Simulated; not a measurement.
# NaVF3: magnetic order and moments, part 2 of 4

Aim, for NaVF3: find which magnetic order is lowest.

DFT PBE, scalar-relativistic, plane waves, PAW for the base; runs at other levels say so in their headings and inputs.

**4. Start: antiferromagnetic, doubled cell, propagation vector (1/2, 1/2, 1/2), with U = 3 eV**

input.yaml reads:

```yaml
crystal:
  lattice:
    - [4.167837, 0.0, 4.167837]
    - [0.0, 4.167837, 4.167837]
    - [0.0, 0.0, 8.335674]
  atoms:
    - { symbol: Na, position: [0.0, 0.0, 0.0] }
    - { symbol: V, position: [0.5, 0.5, 0.75], spin: 2.0 }
    - { symbol: F, position: [0.0, 0.5, 0.0] }
    - { symbol: F, position: [0.5, 0.0, 0.0] }
    - { symbol: F, position: [0.5, 0.5, 0.5] }
    - { symbol: Na, position: [0.0, 0.0, 0.5] }
    - { symbol: V, position: [0.5, 0.5, 0.25], spin: -2.0 }
    - { symbol: F, position: [0.0, 0.5, 0.5] }
    - { symbol: F, position: [0.5, 0.0, 0.5] }
    - { symbol: F, position: [0.5, 0.5, 0.0] }
basis:
  ecutwfc: 420
kpoints:
  mp_grid: { grid: [8, 8, 4] }
hamiltonian:
  xc: pbe
  hubbard: { sites: [{ species: V, l: d, u_eff: 3.0 }] }
scf:
  occupations: { method: gaussian, width: 0.05 }
output:
  forces: true
  stress: true
  eigenvalues: true
  populations: true
magnetization:
  spin_polarized: true
```

The run is started by

```sh
$ dft run input.yaml --threads 1 --pin off --max-ram 2560MiB --backend cpu --events-out ev --progress --plain --runs-dir out
```

The program printed:

```text
Warning: RAYON_NUM_THREADS=1 ignored (pool sized by the plan → 1); use --threads N
Na: projections on atomic orbitals take those of the free atom [He] 2s2 2p6 3s1, of charge +0.00 (hamiltonian.pseudopotentials.projection_atoms); the dataset's partial waves leave at most 1.8e-8 of an orbital's norm unspanned inside its sphere
V: projections on atomic orbitals take those of the free atom [Ne] 3s2 3p6 3d3 4s2, of charge +0.00 (hamiltonian.pseudopotentials.projection_atoms); the dataset's partial waves leave at most 5.8e-7 of an orbital's norm unspanned inside its sphere
F: projections on atomic orbitals take those of the free atom [He] 2s2 2p5, of charge +0.00 (hamiltonian.pseudopotentials.projection_atoms); the dataset's partial waves leave at most 1.6e-8 of an orbital's norm unspanned inside its sphere
Engine: dft, aarch64-unknown-linux-gnu
Pseudopotentials: kind: paw
Pseudopotential: Na, paw, valence charge 9, recommended cutoff 420 eV (normal), Na.paw
Pseudopotential: V, paw, valence charge 13, recommended cutoff 420 eV (normal), V.paw
Pseudopotential: F, paw, valence charge 7, recommended cutoff 420 eV (normal), F.paw
Functional definition: PBE
  parameter kappa = 0.804
  parameter beta = 0.06672455060314922
  exchange = pbe_x(kappa = kappa, mu = beta*pi^2/3)
  correlation = pbe_c(beta = beta)
Crystal: 10 atoms, lattice volume = 144.798 Å³
Basis set: ecut = 420 eV, 2741 PW (Γ), exchange–correlation on 80×80×120 points (8 copies of the dense FFT grid, shifted against one another)
Bands: 55, of which v1, the nominal top of the filled ones, is band 43 counted from 1 (42 counted from 0)
Symmetry: 48 space group operations
Space group: Fm-3m (ITA 225), of the structure as read, at distance tolerance 5.3e-5 Å
Magnetic group: BNS 225.121 (UNI 1623), of the structure as read, at distance tolerance 5.3e-5 Å
k-points: 19 of 256
Non-local potential: Na, projectors of the file, l = 0: 3, l = 1: 2, l = 2: 1
Non-local potential: V, projectors of the file, l = 0: 3, l = 1: 2, l = 2: 3, l = 3: 1
Non-local potential: F, projectors of the file, l = 0: 2, l = 1: 2, l = 2: 1
PAW form: soft (Blöchl's): semilocal exchange-correlation on the pseudo side does not see the compensation charge
PAW one-centre angular grid: Na, 110 points (default); XC on 64 Gauss nodes
PAW one-centre angular grid: V, 590 points (default); XC on 64 Gauss nodes
PAW one-centre angular grid: F, 110 points (default); XC on 64 Gauss nodes
Initial density: superposition of atomic densities (chi_scale 0.1, normalization cell, long waves kept (reshape's long-wave potential 0.02 eV rms))
Starting moments: Σ|m| = 4 μB on 2 of 10 sites
Starting magnetic order: antiferromagnet; a translation exchanges its spin sublattices: spin-degenerate at every k-point
Initial wavefunctions: pseudopotential atomic-orbital guess
Functional: x = pbe(κ = 0.804, μ = 0.2195149727645171), c = pbe(β = 0.06672455060314922)
SCF iter   1: F=—  HF=-13671.200835 eV  |F-HF|=—  |Δ(HF+E_count)|=         —  Δρ=1.65e-1 (↑1.65e-1 ↓1.65e-1)  dr2=1.51e2  dr2_m=2.54e0  M=0.000 μB ∫|m|=6.022 μB  β_m=1.00  ethr=3.10e-3  ⟨swp⟩=6.1  Hψ=3664  notcnv=0  defer=5
preconditioner: auto → Kerker (q_TF=auto, 2.501 Å⁻¹)  [metal: Δε(μ)=0.024 eV  Ē_g=9.882 eV  σ=0.050 eV  W_gap=0.26  n_scr=50 (ndim 8)  ℏωp=22.7 eV  f_vac=0.014  D(μ)=17.86/eV (n_scr^D=258)]
spin=Collinear: Kerker preconditioning applied to the charge; magnetization (m = ρ↑ − ρ↓) channel mixes plain (no charge-response kernel on spin).
SCF iter   2: F=—  HF=-13653.160439 eV  |F-HF|=—  |Δ(HF+E_count)|=    1.80e1  Δρ=3.71e-2 (↑3.71e-2 ↓3.71e-2)  dr2=5.39e0  dr2_m=3.52e-1  M=0.000 μB ∫|m|=6.092 μB  β_m=1.00  ethr=3.10e-3  ⟨swp⟩=4.0  Hψ=2662  notcnv=0  defer=58
preconditioner: auto → Resta (q_TF=auto, 2.501 Å⁻¹)  ε∞=6.4  [insulator: Δε(μ)=1.284 eV  Ē_g=8.628 eV  σ=0.050 eV  W_gap=1.00  n_scr=50 (ndim 8)  ℏωp=20.0 eV  f_vac=0.015  D(μ)=0.00/eV (n_scr^D=0)  ε∞_Penn≈6.4]
spin=Collinear: Resta preconditioning applied to the charge; magnetization (m = ρ↑ − ρ↓) channel mixes plain (no charge-response kernel on spin).
SCF iter   3: F=—  HF=-13653.738518 eV  |F-HF|=—  |Δ(HF+E_count)|=   5.78e-1  Δρ=2.32e-2 (↑2.32e-2 ↓2.32e-2)  dr2=2.61e0  dr2_m=3.92e-2  M=0.000 μB ∫|m|=6.106 μB  β_m=1.00  ethr=3.10e-3  ⟨swp⟩=2.1  Hψ=1541  notcnv=0  defer=64
SCF iter   4: F=—  HF=-13653.775630 eV  |F-HF|=—  |Δ(HF+E_count)|=   3.71e-2  Δρ=8.36e-3 (↑8.36e-3 ↓8.36e-3)  dr2=2.00e-1  dr2_m=9.75e-3  M=0.000 μB ∫|m|=6.051 μB  β_m=0.30  ethr=3.04e-3  ⟨swp⟩=2.9  Hψ=2186  notcnv=0  defer=88
Mixer restart at iter 4: flushing history
spin-set hold released at iteration 4 (site moments contracting): the magnetisation degrees of freedom join the quasi-Newton model from the next iteration; the mixer history was flushed
SCF iter   5: F=—  HF=-13654.178977 eV  |F-HF|=—  |Δ(HF+E_count)|=   4.03e-1  Δρ=5.79e-3 (↑5.79e-3 ↓5.79e-3)  dr2=1.16e-1  dr2_m=5.86e-3  M=0.000 μB ∫|m|=6.036 μB  β_m=0.65  ethr=2.32e-4  ⟨swp⟩=2.0  Hψ=1351  notcnv=0  defer=93
SCF iter   6: F=—  HF=-13654.625430 eV  |F-HF|=—  |Δ(HF+E_count)|=   4.46e-1  Δρ=2.12e-3 (↑2.12e-3 ↓2.12e-3)  dr2=1.80e-2  dr2_m=9.28e-5  M=0.000 μB ∫|m|=6.003 μB  β_m=0.63  ethr=1.35e-4  ⟨swp⟩=2.7  Hψ=1923  notcnv=0  defer=93
SCF iter   7: F=—  HF=-13654.628000 eV  |F-HF|=—  |Δ(HF+E_count)|=   2.57e-3  Δρ=7.57e-4 (↑7.57e-4 ↓7.57e-4)  dr2=4.14e-3  dr2_m=2.09e-5  M=0.000 μB ∫|m|=5.998 μB  β_m=0.79  ethr=2.10e-5  ⟨swp⟩=2.1  Hψ=1735  notcnv=0  defer=91
SCF iter   8: F=—  HF=-13654.630997 eV  |F-HF|=—  |Δ(HF+E_count)|=   3.00e-3  Δρ=3.07e-4 (↑3.07e-4 ↓3.07e-4)  dr2=6.15e-4  dr2_m=1.80e-6  M=0.000 μB ∫|m|=5.996 μB  β_m=0.82  ethr=4.81e-6  ⟨swp⟩=2.2  Hψ=1437  notcnv=0  defer=91
SCF iter   9: F=—  HF=-13654.631562 eV  |F-HF|=—  |Δ(HF+E_count)|=   5.65e-4  Δρ=4.71e-5 (↑4.71e-5 ↓4.71e-5)  dr2=1.51e-5  dr2_m=3.86e-7  M=0.000 μB ∫|m|=5.995 μB  β_m=0.91  ethr=7.15e-7  ⟨swp⟩=2.0  Hψ=1731  notcnv=0  defer=91
SCF iter  10: F=—  HF=-13654.631604 eV  |F-HF|=—  |Δ(HF+E_count)|=   4.23e-5  Δρ=1.77e-5 (↑1.77e-5 ↓1.77e-5)  dr2=1.25e-6  dr2_m=9.35e-8  M=0.000 μB ∫|m|=5.995 μB  β_m=0.95  ethr=1.76e-8  ⟨swp⟩=2.0  Hψ=1368  notcnv=0  defer=91
SCF iter  11: F=—  HF=-13654.631607 eV  |F-HF|=—  |Δ(HF+E_count)|=   3.01e-6  Δρ=6.81e-6 (↑6.81e-6 ↓6.81e-6)  dr2=2.23e-7  dr2_m=1.10e-8  M=0.000 μB ∫|m|=5.995 μB  β_m=0.90  ethr=1.46e-9  ⟨swp⟩=2.0  Hψ=1754  notcnv=0  defer=91
SCF iter  12: F=-13654.631608 eV  HF=-13654.631608 eV  |F-HF|=2.29e-8  |Δ(HF+E_count)|=   2.15e-7  Δρ=2.21e-6 (↑2.21e-6 ↓2.21e-6)  dr2=3.49e-8  dr2_m=7.06e-11  M=0.000 μB ∫|m|=5.995 μB  ethr=1.16e-10  ⟨swp⟩=11.2  Hψ=4154  notcnv=0
SCF 1 converged in 12 iterations: F = -13654.631608 eV  dr2 = 3.49e-8
SCF converged after 12 iterations
Magnetization: 0.0000 μB (43.0000 up, 43.0000 down)
Absolute magnetization: 5.9861 μB (∫|ρ↑−ρ↓|, with the PAW one-centre terms)
Spin contamination: 2.9870 ħ² per cell (⟨S²⟩ above its minimum at these occupations)
Per-site moments (μB) at R_I (Å): [(-1.1136743646353628e-16, 1.215681144801831), (2.254079272236455, 0.8596163812499995), (1.539768250545272e-18, 0.8596163812500001), (8.116215568401853e-18, 0.8596163812500001), (-4.1412120006285605e-17, 0.8596163812499998), (1.1136743646353623e-16, 1.215681144801831), (-2.2540792722364555, 0.8596163812499998), (-1.5397682505452446e-18, 0.8596163812500001), (-8.116215568401808e-18, 0.8596163812500001), (1.958853933479949e-17, 0.8596163812499995)]
Free energy (F): -13654.631608 eV
Harris-Foulkes:  -13654.631608 eV  (|F-HF|=2.29e-8)
Internal energy: -13654.631608 eV  (E = F + TS)
E sigma→0 (E₀):  -13654.631608 eV
Fermi energy:    6.210911 eV
--- Per-component energies (eV) ---
  E_band       = -1188.556685
  E_kinetic    = 2148.785226
  E_local      = -9094.616793  (includes V_loc(G=0)·N_el)
  E_nonlocal   = 595.101457
  E_hartree    = 3547.344545
  E_xc         = -814.065773
  E_vxc        = -1039.295034  (∫ρ·V_xc dr)
  E_hubbard    = 1.440034  (on-site DFT+U / exact-exchange correction)
  E_vhub       = -7.635647  (the Hubbard potential's part of the band-sum identity)
  E_paw        = -3965.208680  (= ΣΔE_a)
  E_vpaw       = -885.602666  (= ΣTr[D̂ρ^β])
  E_aug_tail   = 0.013267  (compensation charges beyond the density's cutoff)
  E_ewald      = -6073.424890
  E_smearing   = -0.000000  (= −TS)
  E_closure    = 0.000000  (closes the sum)
  Σ components = -13654.631608   (vs F -13654.631608, Δ=0.00e0)
--- Forces (eV/Å), atoms counted from 1 ---
  atom   1  Na     0.00000000    -0.00000000    -0.00000000
  atom   2  V     -0.00000000    -0.00000000     0.00000000
  atom   3  F      0.00000000    -0.00000000     0.00000000
  atom   4  F      0.00000000     0.00000000     0.00000000
  atom   5  F      0.00000000     0.00000000     0.00000000
  atom   6  Na     0.00000000    -0.00000000     0.00000000
  atom   7  V      0.00000000    -0.00000000     0.00000000
  atom   8  F     -0.00000000     0.00000000     0.00000000
  atom   9  F      0.00000000    -0.00000000     0.00000000
  atom  10  F      0.00000000    -0.00000000    -0.00000000
  max |Σ_I F_I| component: 1.35e-28 eV/Å
--- Stress (GPa, compression-positive) ---
       -0.864921       0.000000      -0.000000
       -0.000000      -0.864921       0.000000
       -0.000000       0.000000      -0.864921
  P = ⅓ Tr σ = -0.8649 GPa (-8.649 kbar)
--- Band table (eV; the first three rows and the last of 38) ---
  k-point 0 ↑: bands = ["-58.0860", "-55.4275", "-47.1916", "-47.1913", "-32.0234", "-32.0234", "-32.0234", "-29.4075", "-29.4075", "-29.4075", "-19.0978", "-19.0978", "-19.0978", "-19.0934", "-19.0934", "-19.0934", "-18.3331", "-17.8923", "-17.8923", "-17.8774", "-17.8774", "-17.8774", "-1.5902", "-0.5931", "-0.5931", "-0.5931", "-0.4292", "-0.4292", "-0.4292", "-0.3907", "-0.3907", "0.9580", "0.9580", "0.9580", "1.0542", "1.0542", "1.0542", "1.4658", "1.4658", "1.4658", "5.2780", "5.2780", "5.2780", "6.9785", "9.6362", "9.6362", "10.9451", "11.0125", "11.0125", "11.0125", "11.9219", "11.9219", "13.8465", "13.8465", "13.8465"]
  k-point 1 ↑: bands = ["-58.0860", "-55.4275", "-47.1916", "-47.1913", "-32.0234", "-32.0233", "-32.0233", "-29.4077", "-29.4075", "-29.4075", "-19.1011", "-19.1000", "-19.0981", "-19.0981", "-19.0949", "-19.0949", "-18.2614", "-17.9413", "-17.8902", "-17.8902", "-17.8759", "-17.8759", "-1.3798", "-0.5810", "-0.4783", "-0.4530", "-0.4530", "-0.3718", "-0.3718", "-0.3143", "-0.3143", "0.6571", "0.7270", "0.7270", "1.0177", "1.0177", "1.0290", "1.3328", "1.3328", "1.3878", "5.3107", "5.3337", "5.3337", "7.6275", "9.8180", "9.8180", "10.6331", "11.0032", "11.0032", "11.0559", "11.6519", "11.6519", "12.5295", "13.2415", "13.2415"]
  k-point 2 ↑: bands = ["-58.0860", "-55.4275", "-47.1919", "-47.1911", "-32.0234", "-32.0232", "-32.0232", "-29.4078", "-29.4075", "-29.4075", "-19.1052", "-19.1052", "-19.0976", "-19.0976", "-19.0973", "-19.0973", "-18.0997", "-18.0960", "-17.8882", "-17.8882", "-17.8744", "-17.8744", "-0.9757", "-0.8747", "-0.3693", "-0.3693", "-0.3127", "-0.3127", "-0.2048", "0.0156", "0.0156", "0.0706", "0.2853", "0.2853", "1.0979", "1.0979", "1.1003", "1.1003", "1.2037", "1.2068", "5.3381", "5.3868", "5.3868", "9.1170", "9.1732", "10.0510", "10.0510", "10.9029", "10.9919", "10.9919", "11.3532", "11.3532", "13.1895", "13.2313", "13.2313"]
  k-point 18 ↓: bands = ["-58.0859", "-55.4273", "-47.1915", "-47.1915", "-32.0234", "-32.0234", "-32.0233", "-29.4076", "-29.4076", "-29.4076", "-19.1124", "-19.1124", "-19.0993", "-19.0993", "-19.0926", "-19.0924", "-18.0953", "-18.0896", "-17.8881", "-17.8812", "-17.8812", "-17.8786", "-1.0257", "-0.9465", "-0.3898", "-0.3898", "-0.3348", "-0.3253", "-0.0894", "-0.0894", "0.2830", "0.5169", "0.5169", "0.6240", "0.7472", "0.7565", "0.7905", "0.7905", "1.2357", "1.2357", "5.3694", "5.3694", "5.4382", "9.6268", "9.8702", "9.9804", "9.9804", "10.3780", "10.9168", "11.0058", "11.0058", "11.0220", "11.7604", "11.8605", "13.7482"]
Occupation matrices written to <dir>
--- Löwdin populations: 10 sites ---
  site symbol       q [e]    m [muB]
     0     Na      8.1910    -0.0000
     1      V     11.7992     2.9299
     2      F      7.6290     0.0000
     3      F      7.6290     0.0000
     4      F      7.6290     0.0000
     5     Na      8.1910    -0.0000
     6      V     11.7992    -2.9299
     7      F      7.6290     0.0000
     8      F      7.6290     0.0000
     9      F      7.6290     0.0000
  spilling = 0.002852 (of n_electrons = 86.000000)
```

Wall time 17 s (1 thread of Arm Neoverse V2, shared host); peak memory 0.66 GiB.

Result: -1365.4632 eV/atom at zero smearing, pressure -0.86 GPa and a gap of 1.54 eV on the mesh. Site moments in spheres: V +2.25, V -2.25 μB; cell moment 0.00 μB.

**5. Which state is lowest with U = 3 eV**

All runs keep the base geometry. A propagation vector, in units of the reciprocal vectors, doubles the cell. Energies are extrapolated to zero smearing. Site moments are spin moments in atom-centred spheres that scale with the neighbour distance.

```csv
start,ends,energy above the lowest (meV/atom),site moments (μB),gap on the mesh (eV),pressure (GPa),CPU time
"antiferromagnetic, doubled cell, propagation vector (1/2, 1/2, 1/2)",antiferromagnetic,0.00,"V +2.25, V -2.25",1.54,-0.9,17 s
ferromagnetic,ferromagnetic,5.69,V +2.26,0.93,-0.6,15 s
```

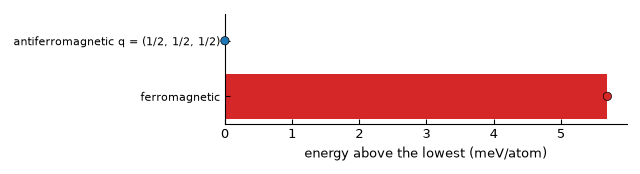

Energy of the state reached from each start; grey ends non-magnetic, red ferromagnetic, blue antiferromagnetic, green ferrimagnetic.

(Continued in part 3 of 4.)
